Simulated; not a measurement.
# MnAlGe (P4/nmm): equation of state, part 4 of 4

How stiff is MnAlGe (P4/nmm)? Energies and pressures are computed at volumes on both sides of the relaxed cell and fitted.

DFT PBE, scalar-relativistic, plane waves, PAW. The steps go on from the part before.

### 5 At 1.040 of the relaxed volume

input.yaml reads:

```yaml
crystal:
  lattice:
    - [3.9396401852, 0.0, 0.0]
    - [0.0, 3.9396401852, 0.0]
    - [0.0, 0.0, 6.0010816345]
  atoms:
    - { symbol: Mn, position: [0.0, 0.0, 0.0], spin: 2.26 }
    - { symbol: Mn, position: [0.5, 0.5, 0.0], spin: 2.26 }
    - { symbol: Al, position: [0.5, 0.0, 0.7053521181] }
    - { symbol: Al, position: [0.0, 0.5, 0.2946478819] }
    - { symbol: Ge, position: [0.5, 0.0, 0.2781793967] }
    - { symbol: Ge, position: [0.0, 0.5, 0.7218206033] }
basis:
  ecutwfc: 420
  ecutrho_ratio: 4
kpoints:
  mp_grid: { grid: [10, 10, 8] }
hamiltonian:
  xc: pbe
scf:
  occupations: { method: gaussian, width: 0.05 }
output:
  forces: true
  stress: true
  eigenvalues: true
  populations: true
magnetization:
  spin_polarized: true
relax:
  f_tol: 0.01
  max_steps: 40
  cell: { stress_tol: 0.1, fix: [volume] }
```

On the command line:

```console
> dft run input.yaml --threads 2 --pin off --max-ram 5120MiB --backend cpu --events-out ev --progress --plain --runs-dir out
```

The log of the run:

```text
Warning: RAYON_NUM_THREADS=2 ignored (pool sized by the plan → 2); use --threads N
Engine: dft, x86_64-unknown-linux-gnu
Pseudopotentials: kind: paw
Pseudopotential: Mn, paw, valence charge 15, recommended cutoff 420 eV (normal), Mn.paw
Pseudopotential: Al, paw, valence charge 3, recommended cutoff 420 eV (normal), Al.paw
Pseudopotential: Ge, paw, valence charge 14, recommended cutoff 420 eV (normal), Ge.paw
Functional definition: PBE
  parameter kappa = 0.804
  parameter beta = 0.06672455060314922
  exchange = pbe_x(kappa = kappa, mu = beta*pi^2/3)
  correlation = pbe_c(beta = beta)
Crystal: 6 atoms, lattice volume = 93.141 Å³
Basis set: ecut = 420 eV, 1813 PW (Γ), exchange–correlation on 54×54×90 points (8 copies of the dense FFT grid, shifted against one another)
Bands: 42, of which v1, the nominal top of the filled ones, is band 32 counted from 1 (31 counted from 0)
Symmetry: 16 space group operations
Space group: P4/nmm (ITA 129), of the structure as read, at distance tolerance 4.5e-5 Å
Magnetic group: BNS 129.411 (UNI 1071), of the structure as read, at distance tolerance 4.5e-5 Å
k-points: 105 of 800
Non-local potential: Mn, projectors of the file, l = 0: 3, l = 1: 2, l = 2: 3, l = 3: 1
Non-local potential: Al, projectors of the file, l = 0: 2, l = 1: 2, l = 2: 1
Non-local potential: Ge, projectors of the file, l = 0: 2, l = 1: 2, l = 2: 3, l = 3: 1
PAW form: soft (Blöchl's): semilocal exchange-correlation on the pseudo side does not see the compensation charge
PAW one-centre angular grid: Mn, 590 points (default); XC on 64 Gauss nodes
PAW one-centre angular grid: Al, 110 points (default); XC on 64 Gauss nodes
PAW one-centre angular grid: Ge, 590 points (default); XC on 64 Gauss nodes
Initial density: superposition of atomic densities (chi_scale 0.1, normalization cell)
Starting moments: Σ|m| = 4.52 μB on 2 of 6 sites
Initial wavefunctions: pseudopotential atomic-orbital guess
Functional: x = pbe(κ = 0.804, μ = 0.2195149727645171), c = pbe(β = 0.06672455060314922)
SCF iter   1: F=—  HF=-17462.816498 eV  |F-HF|=—  |Δ(HF+E_count)|=         —  Δρ=2.68e-2 (↑2.68e-2 ↓2.55e-2)  dr2=2.48e0  dr2_m=1.48e-1  M=3.883 μB ∫|m|=4.517 μB  β_m=0.30  ethr=3.10e-3  ⟨swp⟩=6.6  Hψ=33090  notcnv=0  defer=15
Mixer restart at iter 1: flushing history
preconditioner: auto → Kerker (q_TF=auto, 2.563 Å⁻¹)  [metal: Δε(μ)=0.010 eV  Ē_g=15.095 eV  σ=0.050 eV  W_gap=0.11  n_scr=28 (ndim 8)  ℏωp=26.7 eV  f_vac=0.000  D(μ)=4.15/eV (n_scr^D=36)]
spin=Collinear: Kerker preconditioning applied to the charge; magnetization (m = ρ↑ − ρ↓) channel mixes plain (no charge-response kernel on spin).
SCF iter   2: F=—  HF=-17462.501374 eV  |F-HF|=—  |Δ(HF+E_count)|=   3.15e-1  Δρ=1.75e-2 (↑1.73e-2 ↓1.75e-2)  dr2=2.34e0  dr2_m=8.27e-2  M=3.971 μB ∫|m|=4.596 μB  β_m=0.43  ethr=3.10e-3  ⟨swp⟩=2.0  Hψ=11903  notcnv=0  defer=738
SCF iter   3: F=—  HF=-17463.267492 eV  |F-HF|=—  |Δ(HF+E_count)|=   7.66e-1  Δρ=1.54e-2 (↑1.54e-2 ↓1.46e-2)  dr2=2.34e0  dr2_m=3.73e-2  M=3.989 μB ∫|m|=4.603 μB  β_m=0.39  ethr=3.10e-3  ⟨swp⟩=2.0  Hψ=10105  notcnv=0  defer=753
SCF iter   4: F=—  HF=-17463.905057 eV  |F-HF|=—  |Δ(HF+E_count)|=   6.38e-1  Δρ=7.82e-3 (↑7.05e-3 ↓7.82e-3)  dr2=7.74e-1  dr2_m=8.08e-3  M=3.984 μB ∫|m|=4.556 μB  β_m=0.66  ethr=3.10e-3  ⟨swp⟩=2.4  Hψ=11757  notcnv=0  defer=743
SCF iter   5: F=—  HF=-17463.618291 eV  |F-HF|=—  |Δ(HF+E_count)|=   2.87e-1  Δρ=8.62e-3 (↑8.62e-3 ↓7.68e-3)  dr2=2.30e-1  dr2_m=1.61e-3  M=4.041 μB ∫|m|=4.569 μB  β_m=0.83  ethr=1.21e-3  ⟨swp⟩=3.0  Hψ=14237  notcnv=0  defer=682
SCF iter   6: F=—  HF=-17463.778969 eV  |F-HF|=—  |Δ(HF+E_count)|=         —  Δρ=5.28e-3 (↑2.66e-3 ↓5.28e-3)  dr2=6.17e-2  dr2_m=1.90e-3  M=4.108 μB ∫|m|=4.658 μB  β_m=0.83  ethr=3.60e-4  ⟨swp⟩=2.7  Hψ=13932  notcnv=0  defer=680
Mixer restart at iter 6: flushing history
SCF iter   7: F=—  HF=-17463.802924 eV  |F-HF|=—  |Δ(HF+E_count)|=   2.40e-2  Δρ=7.02e-3 (↑7.02e-3 ↓1.72e-3)  dr2=2.29e-2  dr2_m=1.23e-2  M=4.190 μB ∫|m|=4.767 μB  β_m=0.69  ethr=9.64e-5  ⟨swp⟩=2.4  Hψ=17438  notcnv=0  defer=679
SCF iter   8: F=—  HF=-17463.789629 eV  |F-HF|=—  |Δ(HF+E_count)|=   1.33e-2  Δρ=1.72e-3 (↑5.71e-4 ↓1.72e-3)  dr2=5.80e-3  dr2_m=8.57e-4  M=4.161 μB ∫|m|=4.733 μB  β_m=0.83  ethr=3.58e-5  ⟨swp⟩=2.0  Hψ=17529  notcnv=0  defer=682
SCF iter   9: F=—  HF=-17463.789622 eV  |F-HF|=—  |Δ(HF+E_count)|=   6.34e-6  Δρ=1.47e-3 (↑1.47e-3 ↓4.99e-4)  dr2=2.29e-3  dr2_m=2.61e-4  M=4.177 μB ∫|m|=4.759 μB  β_m=0.65  ethr=9.06e-6  ⟨swp⟩=2.0  Hψ=15297  notcnv=0  defer=682
SCF iter  10: F=—  HF=-17463.788942 eV  |F-HF|=—  |Δ(HF+E_count)|=   6.81e-4  Δρ=6.97e-4 (↑6.97e-4 ↓3.73e-4)  dr2=8.52e-4  dr2_m=2.52e-5  M=4.175 μB ∫|m|=4.758 μB  β_m=0.82  ethr=3.58e-6  ⟨swp⟩=2.0  Hψ=12711  notcnv=0  defer=682
SCF iter  11: F=—  HF=-17463.789079 eV  |F-HF|=—  |Δ(HF+E_count)|=   1.37e-4  Δρ=1.17e-4 (↑1.17e-4 ↓3.70e-5)  dr2=1.74e-5  dr2_m=2.31e-6  M=4.170 μB ∫|m|=4.751 μB  β_m=0.91  ethr=1.33e-6  ⟨swp⟩=2.0  Hψ=10674  notcnv=0  defer=682
SCF iter  12: F=—  HF=-17463.789078 eV  |F-HF|=—  |Δ(HF+E_count)|=   3.91e-7  Δρ=1.72e-5 (↑1.25e-5 ↓1.72e-5)  dr2=1.40e-6  dr2_m=1.52e-8  M=4.170 μB ∫|m|=4.751 μB  β_m=0.96  ethr=2.72e-8  ⟨swp⟩=2.1  Hψ=12925  notcnv=0  defer=682
SCF iter  13: F=—  HF=-17463.789079 eV  |F-HF|=—  |Δ(HF+E_count)|=   4.28e-7  Δρ=1.46e-5 (↑1.46e-5 ↓1.26e-5)  dr2=8.63e-7  dr2_m=5.07e-9  M=4.170 μB ∫|m|=4.751 μB  β_m=0.98  ethr=2.19e-9  ⟨swp⟩=1.8  Hψ=10092  notcnv=0  defer=682
SCF iter  14: F=—  HF=-17463.789079 eV  |F-HF|=—  |Δ(HF+E_count)|=   7.72e-9  Δρ=3.72e-6 (↑3.72e-6 ↓1.51e-6)  dr2=3.24e-8  dr2_m=1.38e-9  M=4.170 μB ∫|m|=4.751 μB  β_m=0.99  ethr=1.35e-9  ⟨swp⟩=1.9  Hψ=9978  notcnv=0  defer=682
SCF iter  15: F=-17463.789079 eV  HF=-17463.789079 eV  |F-HF|=1.46e-10  |Δ(HF+E_count)|=   4.31e-9  Δρ=2.74e-7 (↑2.74e-7 ↓2.18e-7)  dr2=3.19e-10  dr2_m=5.60e-12  M=4.170 μB ∫|m|=4.751 μB  ethr=5.06e-11  ⟨swp⟩=8.2  Hψ=35183  notcnv=0
SCF 1 converged in 15 iterations: F = -17463.789079 eV  dr2 = 3.19e-10
relax step   1: F+E_penalty+E_count = -17463.78907868 eV  Δ(F+E_penalty+E_count) = +0.000e0 eV  max|allowed force component| = 1.367e-2 eV/Å  Δτ_max = 0.0000 Å  P = -4.179 GPa  Ω = 93.141 Å³  fix = [volume]  reactions: volume -4.179 GPa  (15 SCF iters, dr2 threshold 1.00e-7 eV, accepted)
Initial density: handed on by an earlier stage of this run
Starting moments: Σ|m| = 4.52 μB on 2 of 6 sites; this step starts from the density that it was given
Initial wavefunctions: those handed on with the density
iter 1 solved again at ethr=2.64e-8 eV; its pass at ethr=3.10e-3 eV (dr2=1.69e-5 eV) is discarded
SCF iter   1: F=—  HF=-17463.789159 eV  |F-HF|=—  |Δ(HF+E_count)|=         —  Δρ=2.93e-4 (↑2.93e-4 ↓2.16e-4)  dr2=1.81e-5  dr2_m=5.10e-5  M=4.160 μB ∫|m|=4.742 μB  β_m=0.65  ethr=2.64e-8  ⟨swp⟩=2.0  Hψ=38665  notcnv=0
preconditioner: auto → Kerker (q_TF=auto, 2.298 Å⁻¹)  [metal: Δε(μ)=0.002 eV  Ē_g=15.231 eV  σ=0.050 eV  W_gap=0.02  n_scr=20 (ndim 8)  ℏωp=26.7 eV  f_vac=0.000  D(μ)=2.74/eV (n_scr^D=20)]
spin=Collinear: Kerker preconditioning applied to the charge; magnetization (m = ρ↑ − ρ↓) channel mixes plain (no charge-response kernel on spin).
SCF iter   2: F=—  HF=-17463.789153 eV  |F-HF|=—  |Δ(HF+E_count)|=   5.12e-6  Δρ=1.27e-4 (↑7.04e-5 ↓1.27e-4)  dr2=1.03e-5  dr2_m=7.40e-6  M=4.160 μB ∫|m|=4.742 μB  β_m=0.64  ethr=2.64e-8  ⟨swp⟩=2.1  Hψ=13199  notcnv=0
SCF iter   3: F=—  HF=-17463.789158 eV  |F-HF|=—  |Δ(HF+E_count)|=   4.70e-6  Δρ=8.92e-5 (↑8.92e-5 ↓5.26e-5)  dr2=4.48e-6  dr2_m=3.81e-6  M=4.159 μB ∫|m|=4.740 μB  β_m=0.67  ethr=1.60e-8  ⟨swp⟩=2.0  Hψ=15129  notcnv=0
SCF iter   4: F=—  HF=-17463.789157 eV  |F-HF|=—  |Δ(HF+E_count)|=   1.55e-6  Δρ=2.12e-5 (↑2.12e-5 ↓1.04e-5)  dr2=2.30e-6  dr2_m=5.51e-8  M=4.159 μB ∫|m|=4.740 μB  β_m=0.84  ethr=6.99e-9  ⟨swp⟩=2.0  Hψ=13031  notcnv=0
SCF iter   5: F=—  HF=-17463.789156 eV  |F-HF|=—  |Δ(HF+E_count)|=   6.44e-7  Δρ=9.63e-6 (↑6.71e-6 ↓9.63e-6)  dr2=1.84e-7  dr2_m=3.44e-9  M=4.158 μB ∫|m|=4.739 μB  β_m=0.92  ethr=3.59e-9  ⟨swp⟩=2.0  Hψ=11159  notcnv=0
SCF iter   6: F=—  HF=-17463.789156 eV  |F-HF|=—  |Δ(HF+E_count)|=   2.42e-7  Δρ=4.43e-6 (↑2.84e-6 ↓4.43e-6)  dr2=4.16e-8  dr2_m=8.11e-10  M=4.159 μB ∫|m|=4.739 μB  β_m=0.88  ethr=2.88e-10  ⟨swp⟩=2.0  Hψ=14205  notcnv=0
SCF iter   7: F=—  HF=-17463.789156 eV  |F-HF|=—  |Δ(HF+E_count)|=   3.87e-8  Δρ=1.60e-6 (↑9.38e-7 ↓1.60e-6)  dr2=6.97e-9  dr2_m=1.96e-10  M=4.159 μB ∫|m|=4.740 μB  β_m=0.83  ethr=6.50e-11  ⟨swp⟩=2.0  Hψ=14353  notcnv=0
SCF iter   8: F=-17463.789156 eV  HF=-17463.789156 eV  |F-HF|=1.41e-8  |Δ(HF+E_count)|=   7.23e-9  Δρ=1.80e-6 (↑1.48e-6 ↓1.80e-6)  dr2=1.54e-8  dr2_m=6.38e-11  M=4.159 μB ∫|m|=4.740 μB  ethr=1.09e-11  ⟨swp⟩=2.0  Hψ=26136  notcnv=0
SCF 2 converged in 8 iterations: F = -17463.789156 eV  dr2 = 1.54e-8
relax step   2: F+E_penalty+E_count = -17463.78915621 eV  Δ(F+E_penalty+E_count) = -7.753e-5 eV  max|allowed force component| = 4.670e-3 eV/Å  Δτ_max = 0.0015 Å  P = -4.168 GPa  Ω = 93.141 Å³  energy of the carried Pulay correction = +1.386e-15 eV  fix = [volume]  reactions: volume -4.168 GPa  (8 SCF iters, dr2 threshold 3.29e-8 eV, accepted)
Initial wavefunctions: pseudopotential atomic-orbital guess (no wavefunctions were taken with the density)
iter 1 solved again at ethr=5.74e-8 eV; its pass at ethr=3.10e-3 eV (dr2=3.67e-5 eV) is discarded
SCF iter   1: F=—  HF=-17463.789055 eV  |F-HF|=—  |Δ(HF+E_count)|=         —  Δρ=9.10e-5 (↑9.10e-5 ↓9.10e-5)  dr2=6.34e-7  dr2_m=1.46e-10  M=4.159 μB ∫|m|=4.740 μB  β_m=0.65  ethr=5.74e-8  ⟨swp⟩=3.0  Hψ=57200  notcnv=0
preconditioner: auto → Kerker (q_TF=auto, 2.298 Å⁻¹)  [metal: Δε(μ)=0.011 eV  Ē_g=15.231 eV  σ=0.050 eV  W_gap=0.12  n_scr=20 (ndim 8)  ℏωp=26.7 eV  f_vac=0.000  D(μ)=2.75/eV (n_scr^D=20)]
spin=Collinear: Kerker preconditioning applied to the charge; magnetization (m = ρ↑ − ρ↓) channel mixes plain (no charge-response kernel on spin).
SCF iter   2: F=—  HF=-17463.789144 eV  |F-HF|=—  |Δ(HF+E_count)|=   8.85e-5  Δρ=3.25e-5 (↑3.25e-5 ↓3.25e-5)  dr2=8.11e-8  dr2_m=2.99e-11  M=4.159 μB ∫|m|=4.740 μB  β_m=0.65  ethr=9.90e-10  ⟨swp⟩=1.3  Hψ=9044  notcnv=0
SCF iter   3: F=—  HF=-17463.789157 eV  |F-HF|=—  |Δ(HF+E_count)|=   1.32e-5  Δρ=1.89e-7 (↑1.38e-7 ↓1.89e-7)  dr2=1.81e-10  dr2_m=2.55e-12  M=4.159 μB ∫|m|=4.740 μB  β_m=0.82  ethr=1.27e-10  ⟨swp⟩=1.0  Hψ=8827  notcnv=0
SCF iter   4: F=—  HF=-17463.789157 eV  |F-HF|=—  |Δ(HF+E_count)|=   2.43e-8  Δρ=1.97e-7 (↑8.97e-8 ↓1.97e-7)  dr2=1.71e-10  dr2_m=6.36e-12  M=4.159 μB ∫|m|=4.740 μB  β_m=0.91  ethr=1.00e-12  ⟨swp⟩=2.0  Hψ=13031  notcnv=0
SCF iter   5: F=—  HF=-17463.789157 eV  |F-HF|=—  |Δ(HF+E_count)|=  9.82e-11  Δρ=1.46e-7 (↑1.31e-7 ↓1.46e-7)  dr2=7.68e-11  dr2_m=1.19e-11  M=4.159 μB ∫|m|=4.740 μB  β_m=0.96  ethr=1.00e-12  ⟨swp⟩=1.9  Hψ=9498  notcnv=0
SCF iter   6: F=-17463.789157 eV  HF=-17463.789157 eV  |F-HF|=2.29e-10  |Δ(HF+E_count)|=  1.82e-11  Δρ=2.62e-7 (↑2.62e-7 ↓1.77e-7)  dr2=2.24e-10  dr2_m=1.89e-12  M=4.159 μB ∫|m|=4.740 μB  ethr=1.00e-12  ⟨swp⟩=2.6  Hψ=25793  notcnv=0
SCF 3 converged in 6 iterations: F = -17463.789157 eV  dr2 = 2.24e-10
relax step   3: F+E_penalty+E_count = -17463.78915714 eV  Δ(F+E_penalty+E_count) = -9.284e-7 eV  max|allowed force component| = 4.687e-3 eV/Å  Δτ_max = 0.0000 Å  P = -4.168 GPa  Ω = 93.141 Å³  fix = [volume]  reactions: volume -4.168 GPa  stress off target by 1.43e-3 GPa on what of the cell is left free  SCF on the basis re-selected at this cell (its energy is not comparable with the rows above)  (6 SCF iters)
basis re-selected at this cell: Δ(F+E_penalty+E_count) = -9.284e-7 eV, ΔP = +0.000 GPa vs the last step (what re-selecting the basis moved, of the pressure what is left beyond the Pulay correction that the steps carried, after the strain that the cell walked since its last selection, with what the two solves' SCF thresholds leave and, on support functions, any second-order correction that the steps lacked; it is no measure of the basis error at this ecutwfc). This SCF's stress stands 1.43e-3 GPa from its target on what of the cell is left free (relax.cell.stress_tol is 1.00e-1 GPa) and its largest allowed force component is 4.69e-3 eV/Å (relax.f_tol is 1.00e-2 eV/Å): within both
SCF converged after 6 iterations
Magnetization: 4.1587 μB (34.0794 up, 29.9206 down)
Absolute magnetization: 4.7432 μB (∫|ρ↑−ρ↓|, with the PAW one-centre terms)
Spin contamination: 0.1681 ħ² per cell (⟨S²⟩ above its minimum at these occupations)
Per-site moments (μB) at R_I (Å): [(2.117122649859086, 1.0648095899228716), (2.117122649859086, 1.0648095899228716), (-0.030891004849415246, 1.0574425358233441), (-0.03089100484941532, 1.057442535823344), (-0.05804970114701637, 1.0574425358233441), (-0.05804970114701606, 1.057442535823344)]
Free energy (F): -17463.789157 eV
Harris-Foulkes:  -17463.789157 eV  (|F-HF|=2.29e-10)
Internal energy: -17463.785723 eV  (E = F + TS)
E sigma→0 (E₀):  -17463.787440 eV
Entropy (-TS):   -0.003434 eV (-0.572 meV/atom)
Fermi energy:    12.104351 eV
--- Per-component energies (eV) ---
  E_band       = -719.729105
  E_kinetic    = 883.530870
  E_local      = -10207.561233  (includes V_loc(G=0)·N_el)
  E_nonlocal   = 1342.777284
  E_hartree    = 4489.590284
  E_xc         = -459.688740
  E_vxc        = -480.683240  (∫ρ·V_xc dr)
  E_paw        = -7578.055202  (= ΣΔE_a)
  E_vpaw       = -1236.975212  (= ΣTr[D̂ρ^β])
  E_aug_tail   = 0.000412  (compensation charges beyond the density's cutoff)
  E_ewald      = -5934.379398
  E_smearing   = -0.003434  (= −TS)
  E_closure    = -0.000000  (closes the sum)
  Σ components = -17463.789157   (vs F -17463.789157, Δ=0.00e0)
--- Forces (eV/Å), atoms counted from 1 ---
  atom   1  Mn     0.00000000     0.00000000     0.00000000
  atom   2  Mn    -0.00000000     0.00000000    -0.00000000
  atom   3  Al    -0.00000000     0.00000000     0.00468691
  atom   4  Al     0.00000000     0.00000000    -0.00468691
  atom   5  Ge     0.00000000     0.00000000    -0.00209142
  atom   6  Ge    -0.00000000     0.00000000     0.00209142
  max |Σ_I F_I| component: 1.39e-17 eV/Å
--- Stress (GPa, compression-positive) ---
       -4.167621       0.000000      -0.000000
        0.000000      -4.167621      -0.000000
       -0.000000      -0.000000      -4.169766
  P = ⅓ Tr σ = -4.1683 GPa (-41.683 kbar)
--- Band table (eV; the first three rows and the last of 210) ---
  k-point 0 ↑: bands = ["-68.2118", "-68.1883", "-37.0451", "-37.0451", "-36.9339", "-36.9339", "-36.9321", "-36.9056", "-12.4890", "-12.4843", "-12.4838", "-12.4802", "-12.4467", "-12.4467", "-12.4410", "-12.4410", "-12.4369", "-12.4321", "0.1046", "2.8061", "5.6303", "6.8922", "8.3176", "8.3176", "9.2055", "9.4690", "9.4690", "10.0810", "10.2425", "10.2726", "10.5842", "10.5842", "11.0099", "12.3009", "12.5253", "14.5365", "14.5365", "15.0675", "15.6507", "15.9396", "16.0096", "16.0096"]
  k-point 1 ↑: bands = ["-68.2118", "-68.1883", "-37.0451", "-37.0451", "-36.9339", "-36.9339", "-36.9321", "-36.9056", "-12.4888", "-12.4845", "-12.4837", "-12.4803", "-12.4467", "-12.4467", "-12.4409", "-12.4409", "-12.4368", "-12.4321", "0.1656", "2.5842", "5.8513", "6.9729", "8.2566", "8.2566", "9.2058", "9.5960", "9.5960", "10.0388", "10.1205", "10.2614", "10.5876", "10.5876", "11.0099", "12.3009", "12.7786", "14.0703", "14.0703", "14.8920", "15.4313", "16.0490", "16.5618", "16.5618"]
  k-point 2 ↑: bands = ["-68.2118", "-68.1883", "-37.0451", "-37.0451", "-36.9339", "-36.9339", "-36.9321", "-36.9056", "-12.4883", "-12.4850", "-12.4835", "-12.4805", "-12.4467", "-12.4467", "-12.4409", "-12.4409", "-12.4366", "-12.4322", "0.3472", "2.0945", "6.2583", "7.2495", "8.1397", "8.1397", "9.2065", "9.7585", "9.8916", "9.8916", "10.0056", "10.3087", "10.6047", "10.6047", "11.0098", "12.3009", "13.3261", "13.3343", "13.3343", "14.5696", "14.6972", "16.2137", "16.2506", "17.5512"]
  k-point 104 ↓: bands = ["-65.8835", "-65.8835", "-34.7992", "-34.7992", "-34.6483", "-34.6483", "-34.6472", "-34.6472", "-12.5048", "-12.5048", "-12.4856", "-12.4856", "-12.4584", "-12.4584", "-12.4540", "-12.4540", "-12.4437", "-12.4437", "3.3011", "3.3011", "6.7850", "6.7850", "6.9455", "6.9455", "7.1908", "7.1908", "10.0649", "10.0649", "10.9698", "10.9698", "12.6123", "12.6123", "13.0244", "13.0244", "14.0695", "14.0695", "14.8035", "14.8035", "16.5152", "16.5152", "16.9108", "16.9108"]
--- Relaxed structure (2 steps of the walk, 2 accepted, 1 SCFs on fresh bases) ---
  F+E_penalty+E_count = -17463.78915714 eV   max|allowed force component| = 4.687e-3 eV/Å   (the final SCF, on the basis selected at the relaxed cell)
  cell:  # Å, volume = 93.1414 Å³
    - [3.9413180078605503, -2.0923106870027135e-35, 0.0]
    - [-2.0923106870027135e-35, 3.9413180078605503, 0.0]
    - [0.0, 0.0, 5.995973390203801]
  atoms:
    - { symbol: Mn, position: [-2.88430199809527e-38, 0.0, 0.0] }
    - { symbol: Mn, position: [0.5, 0.5, 0.0] }
    - { symbol: Al, position: [0.5, 0.0, 0.7056071566623361] }
    - { symbol: Al, position: [2.4864672397373255e-38, 0.5, 0.2943928433376642] }
    - { symbol: Ge, position: [0.5, 0.0, 0.27807072684267214] }
    - { symbol: Ge, position: [2.4864672397373255e-38, 0.5, 0.721929273157328] }
--- Löwdin populations: 6 sites ---
  site symbol       q [e]    m [muB]
     0     Mn     14.5110     2.2441
     1     Mn     14.5110     2.2441
     2     Al      2.9803    -0.0631
     3     Al      2.9803    -0.0631
     4     Ge     14.3233    -0.1083
     5     Ge     14.3233    -0.1083
  spilling = 0.005794 (of n_electrons = 64.000000)
```

It took 57 s on 2 threads of Intel Xeon 6975P-C (Granite Rapids), shared host; peak memory 0.88 GiB.

Relaxation path:

```csv
step,energy from step 1 (meV/atom),largest force component (eV/Å),pressure (GPa),volume (Å³/atom)
1,0.0,0.014,-4.18,15.524
2,0.0,0.005,-4.17,15.524
3,0.0,0.005,-4.17,15.524
```

Step 1 is the start. Step 3 repeats the geometry before it on a plane-wave basis chosen anew for the final cell, which leaves the energy as it was.

Read off: volume 15.524 Å³/atom, pressure -4.17 GPa, no gap, moments in the atoms' spheres Mn 2.12; Ge -0.06 μB.

### 6 Energy and pressure against volume

Energies have the smearing extrapolated to zero and count from the lowest point.

```csv
volume (Å³/atom),energy (meV/atom),pressure (GPa),gap (eV),moment of atom 1 (μB)
14.329,9.45,5.21,metal,1.83
14.628,2.45,2.47,metal,1.93
14.927,0.00,0.01,metal,2.01
15.225,2.12,-2.23,metal,2.06
15.524,8.16,-4.17,metal,2.12
```

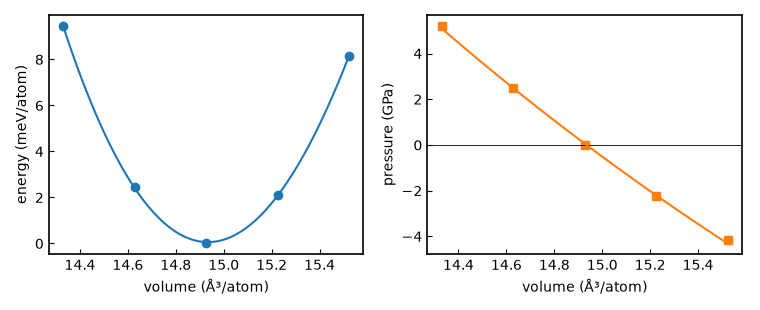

Energy and pressure against volume; lines are the Birch–Murnaghan fit to the energies.

### 7 What came out

This closing draws on all 4 parts.

| quantity | value |
| --- | --- |
| V0 | 14.934 Å³/atom |
| B0 | 117 GPa |
| scatter of the fit | 0.039 meV/atom |

The fitted minimum lies at 14.93 Å³/atom, and the bulk modulus is 117 GPa. One per cent of compression takes about 1.2 GPa. The moment on atom 1 grows from 1.83 to 2.12 μB on expansion. These are values at 0 K without zero-point motion.
